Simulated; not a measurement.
## TaO$_{2}$ (P4_2/mnm): the states at the Fermi level

The calculation's input:

```yaml
crystal:
  lattice:
    - [5.007146, 0.0, 0.0]
    - [0.0, 5.007146, 0.0]
    - [0.0, 0.0, 2.876101]
  atoms:
    - { symbol: Ta, position: [0.0, 0.0, 0.5] }
    - { symbol: Ta, position: [0.5, 0.5, 0.0] }
    - { symbol: O, position: [0.714724, 0.285276, 0.5] }
    - { symbol: O, position: [0.285276, 0.714724, 0.5] }
    - { symbol: O, position: [0.214724, 0.214724, 0.0] }
    - { symbol: O, position: [0.785276, 0.785276, 0.0] }
basis:
  ecutwfc: 420
kpoints:
  mp_grid: { grid: [8, 8, 14] }
hamiltonian:
  xc: pbe
scf:
  occupations: { method: gaussian, width: 0.05 }
output:
  forces: true
  eigenvalues: true
  eigenstates:
    nscf_kmesh: { grid: [20, 20, 36] }
    top_band: c6
    de_dk: true
    localisation: true
  stress: true
checkpoint:
  write: ck
  compress: false
  write_wavefunctions: false
  write_every: 100000
```

Run with:

```sh
dft run input.yaml --threads 2 --pin off --max-ram 5120MiB --backend cpu --events-out ev --progress --plain --runs-dir out
```

Computed with DFT PBE, scalar-relativistic, plane waves, PAW; levels and slopes on a dense k mesh at the converged density. No spin polarisation. k mesh for the levels: 20×20×36. Unrelaxed database geometry. The cell comes from a database of computed structures, not from a measurement.

Part 1: The sheets

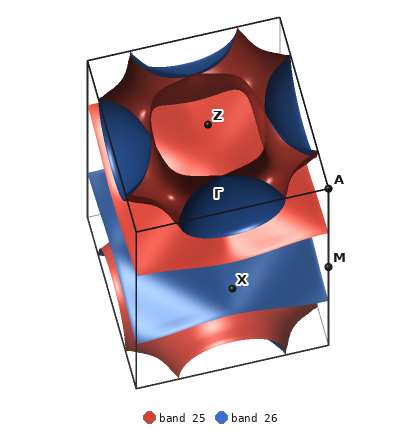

Fermi surface of this crystal. Each colour is one band. The brighter face of a sheet looks towards empty states.

**Summarise the topology of this Fermi surface.**

Two bands cross the Fermi level.

Band 25: open, warped sheets that part slabs of filled states from slabs of empty ones.
Band 26: two electron pockets centred at R (each 3.0 % of the zone) and open, warped sheets that part slabs of filled states from slabs of empty ones.
A pocket cut by a face of the zone is counted once with the part on the opposite face.

**How large are the density of states and the plasma frequency?**

The density of states at the Fermi level is 2.4 states/eV per primitive cell. The intraband plasma frequencies along the cartesian axes x, y and z of the cell as given are 3.0, 3.0 and 7.0 eV.

Part 2: Cuts and bands

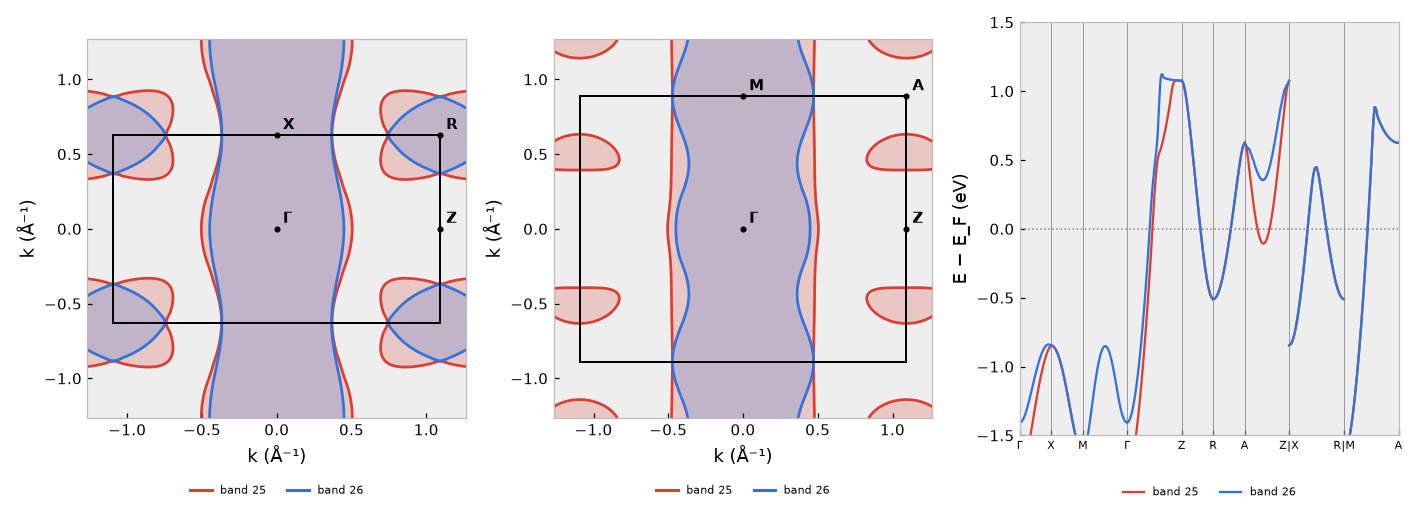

This crystal: cuts through the Fermi surface in the plane through Γ, Z and R and the plane through Γ, Z and M, filled states shaded, and the bands that cross the Fermi level.

**Give each band's level at the labelled points, in eV from the Fermi level.**

```tsv
band	Γ	Z	M	A	R	X
band 25	below	+1.08	below	+0.62	−0.51	−0.85
band 26	−1.41	+1.08	below	+0.62	−0.51	−0.85
```

Negative values are filled states; "above" and "below" lie outside the plotted window.

Part 3: Speeds

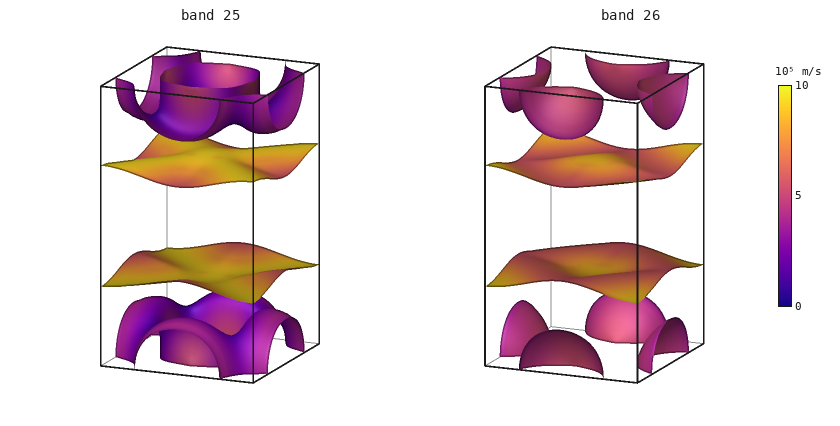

Fermi surface of this crystal, coloured by the Fermi speed.

**Give the range and mean of the Fermi speed for each band.**

Band 25: 1.9 to 9.2 × 10⁵ m/s over most of the sheet, 4.0 × 10⁵ m/s on average over states. Band 26: 4.0 to 8.8 × 10⁵ m/s over most of the sheet, 5.7 × 10⁵ m/s on average over states.

**Which of these bands adds most to the density of states at the Fermi level?**

Band 25, with 1.6 of 2.4 states/eV per cell.

Spin-orbit coupling is left out; with Ta it can split, shift or remove sheets. Necks and pockets thinner than about two mesh steps aren't resolved, so separate pockets may in truth be joined.

Time for the whole run: 80 s on 2 threads of Intel(R) Xeon(R) Platinum 8259CL CPU @ 2.50GHz (Skylake/Cascade Lake), with other jobs on the host, peak memory 1.4 GiB.
